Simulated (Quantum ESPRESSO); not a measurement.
# KMgH₃: zone-centre modes as displacements

KMgH₃ (space group Pm3̄m, No. 221), with a = 3.918 Å. The arrows show how the atoms move in two of the vibrations at the zone centre; half a period later all arrows turn round. Modes computed with LDA in Quantum ESPRESSO (a plane-wave cutoff of 680 eV and 6 × 6 × 6 k-points), at the computed lattice constants.

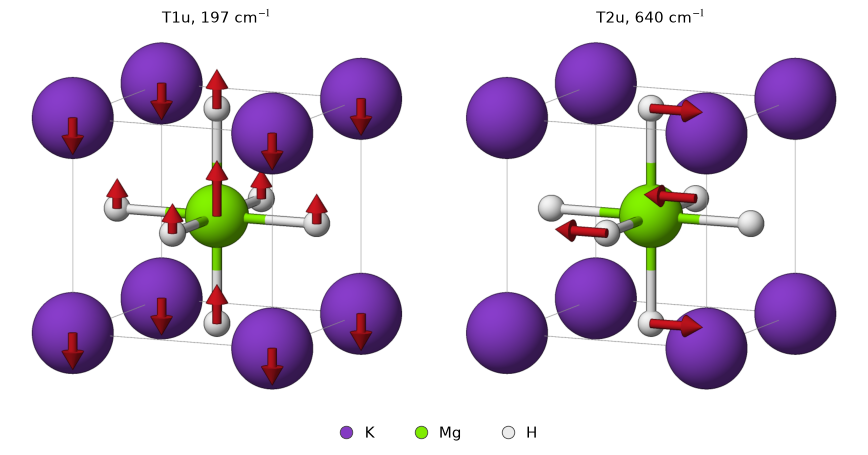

The T1u mode at 197 cm⁻¹ is threefold, so the motion can also point elsewhere; in it Mg has 57 % of the kinetic energy. The T2u mode at 640 cm⁻¹ is threefold, so the motion can also point elsewhere; in it only H atoms move. It absorbs no infrared light.

Wall times in the study that this comes from, which may hold more runs than are used here (LDA, KMgH3, 5 atoms, k-mesh 6×6×6, cutoff 50 Ry), on shared hosts:

| program | run | hardware | wall time |
| --- | --- | --- | --- |
| Quantum ESPRESSO's pw.x | SCF | 4 MPI ranks of Intel Xeon Platinum 8488C (Sapphire Rapids) | 7.1 s |
| Quantum ESPRESSO's ph.x | phonons by linear response | 4 MPI ranks of Intel Xeon Platinum 8488C (Sapphire Rapids) | 3.7 min |
| Quantum ESPRESSO's dynmat.x | zone-centre modes, IR and Raman | 1 thread of Intel Xeon Platinum 8488C (Sapphire Rapids) | 0.67 s |

Each time is that of one step. Some steps read the files of earlier runs, which need not all be listed here.

[This study's Quantum ESPRESSO runs used version 7.5.]
